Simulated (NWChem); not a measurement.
**NS (Mononitrogen monosulfide) at UHF/cc-pVTZ**

What is the vertical doublet–quartet gap of NS (Mononitrogen monosulfide) at UHF/cc-pVTZ? 

The results are computed with NWChem 7.3.0.

4 further runs of the same task are left out: 4 set aside as unsound or not needed.

**The experiment to reproduce.**

From NIST CCCBDB, for the gas: dipole moment 1.81 D.

How close the calculation comes is told below.

### Step 1. The structure to begin with

NS: 2 atoms, total charge 0, spin state doublet. SMILES: `[N]=S`. The shape is that of a PBE0-D4/def2-TZVP optimisation.

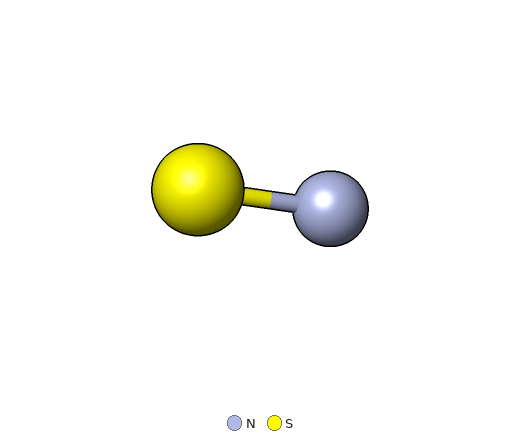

The structure, seen from a chosen angle (nitrogen light blue, sulfur yellow).

### Step 2. Energy and forces at UHF/cc-pVTZ

Contents of mol.nw:

```
start mol
memory stack 880 mb heap 220 mb global 1100 mb

geometry units angstroms noautosym nocenter noautoz
 N     0.000000    0.000000   -0.011220
 S     0.000000    0.000000    1.474400
end

basis spherical bse
 * library cc-pVTZ
end

scf
 nopen 1
 uhf
 thresh 1e-08
 maxiter 80
end

task scf gradient
```

The run is started by

```bash
$ nwchem mol.nw > mol.out
```

Output:

```text
[...]
  functions       =    64
[...]
  wavefunction    = UHF
[...]
         Total SCF energy =   -451.954237493880
      One electron energy =   -702.453679829888
      Two electron energy =    210.605087192723
 Nuclear repulsion energy =     39.894355143284
                       Sz =      0.5000
                 Sz(Sz+1) =      0.7500
                      S^2 =      1.1595
[...]
                         UHF ENERGY GRADIENTS
    atom               coordinates                        gradient
                 x          y          z           x          y          z
   1 N       0.000000   0.000000  -0.021203    0.000000  -0.000000   0.035941
   2 S       0.000000   0.000000   2.786212   -0.000000   0.000000  -0.035941
[...]
```

It took 41 s on 1 thread of AMD EPYC 9R45 (Zen 5), shared host; peak memory 0.1 GiB.

### Step 3. The quartet: the energy at UHF/cc-pVTZ

Contents of mymol.xyz:

```xyz
2
NS
N      0.000000     0.000000    -0.011220
S      0.000000     0.000000     1.474400
```

Contents of run.py:

```python
from ase.io import read
from ase.calculators.nwchem import NWChem

molecule = read('mymol.xyz')

calc = NWChem(
    label='mymol',
    theory='scf',
    memory='2200 mb',
    basis='cc-pVTZ',
    basispar='spherical bse',
    scf={'nopen': '3', 'uhf': None, 'thresh': '1e-08', 'maxiter': '80'},
    task='energy',
)
molecule.calc = calc

e = molecule.get_potential_energy()
print(f"E = {e:.6f} eV")
```

The run is started by

```bash
$ export ASE_NWCHEM_COMMAND="nwchem PREFIX.nwi > PREFIX.nwo"
$ python run.py
```

Output:

```text
E = -12295.504416 eV
```

The calculator wrote mymol.nwi:

```
title "mymol"

permanent_dir mymol

scratch_dir mymol

start mymol

geometry units angstrom nocenter noautosym noautoz
  N  0.0000000000000000e+00 0.0000000000000000e+00 -1.1220000000000001e-02
  S  0.0000000000000000e+00 0.0000000000000000e+00 1.4743999999999999e+00
end

memory 2200 mb

basis spherical bse noprint
   * library cc-pVTZ
end

scf
  nopen 3
  uhf
  thresh 1e-08
  maxiter 80
end

task scf energy
```

mymol.nwo:

```text
Northwest Computational Chemistry Package (NWChem) 7.3.0
             --------------------------------------------------------

           Job information
           ---------------

    nwchem branch   = 7.3.0
    use scalapack   = T
    input           = mymol.nwi
    prefix          = mymol.
    data base       = mymol/mymol.db
    status          = startup
    nproc           =        1

           Memory information
           ------------------

    heap     =     72089594 doubles =      550.0 Mbytes
    stack    =     72089599 doubles =      550.0 Mbytes
    global   =    144179200 doubles =     1100.0 Mbytes (distinct from heap & stack)
    total    =    288358393 doubles =     2200.0 Mbytes
    verify   = yes
    hardfail = no

           Directory information
           ---------------------

  0 permanent = mymol
  0 scratch   = mymol

[... 27 lines left out ...]
            Nuclear Dipole moment (a.u.)
[... 57 lines left out ...]
 1-e energy   =    -702.436113
[... 7 lines left out ...]
         Quadratically convergent UHF
[... 15 lines left out ...]
       Final UHF  results
[... 3 lines left out ...]
      One electron energy =   -702.367998888741
[... 1 line left out ...]
 Nuclear repulsion energy =     39.894355143284
[... 35 lines left out ...]
          Final beta eigenvalues
[... 198 lines left out ...]
                     UHF Final Beta Molecular Orbital Analysis
[... 203 lines left out ...]
   Mulliken analysis of the spin density
   -------------------------------------

    Atom       Charge   Shell Charges
 -----------   ------   -------------------------------------------------------
    1 N    7     2.01  -0.00  0.04  0.17  0.04  0.61  0.99  0.17 -0.00 -0.01  0.00
    2 S   16     0.99   0.00  0.00 -0.01  0.01 -0.00  0.00  0.19  0.58  0.20  0.01 -0.01  0.00

       Multipole analysis of the density wrt the origin
       ------------------------------------------------

     L   x y z        total         alpha         beta         nuclear
     -   - - -        -----         -----         ----         -------
     0   0 0 0     -0.000000    -13.000000    -10.000000     23.000000

     1   1 0 0     -0.000000     -0.000000      0.000000      0.000000
[... 8 lines of this table left out ...]
     2   0 0 2    -12.234088    -75.894943    -60.549929    124.210784

 Task  times  cpu:       18.5s     wall:       18.5s
 Total times  cpu:       18.5s     wall:       18.5s
```

It took 20 s on 1 thread of AMD EPYC 9R45 (Zen 5), shared host; peak memory 0.099 GiB.

### Step 4. Outcome

At UHF/cc-pVTZ:

| quantity | value |
| --- | --- |
| doublet: total energy | -451.95424 Eh |
| doublet: dipole moment | 1.57 D |
| doublet: HOMO energy (highest over α and β) | -9.78 eV |
| doublet: LUMO energy (lowest over α and β) | 0.51 eV |
| doublet: ⟨S²⟩ | 1.159 |
| doublet: largest force on an atom | 1.848 eV/Å |
| quartet: total energy | -451.85146 Eh |
| quartet: dipole moment | 0.45 D |
| quartet: HOMO energy (highest over α and β) | -10.21 eV |
| quartet: LUMO energy (lowest over α and β) | -1.15 eV |
| quartet: ⟨S²⟩ | 3.812 |
| vertical energy of the quartet above the doublet | 2.797 eV |

In words: At this shape the quartet lies 2.80 eV (270 kJ/mol) above the doublet. The largest force (doublet) is 1.85 eV/Å: the shape isn't a stationary point for this species at this level. ⟨S²⟩ (doublet) is 1.16 where a pure doublet has 0.75: the reference is spin-contaminated. Experiment gives 1.81 D for the dipole moment (NIST CCCBDB), so the computed value is 0.24 D (13 %) too low.
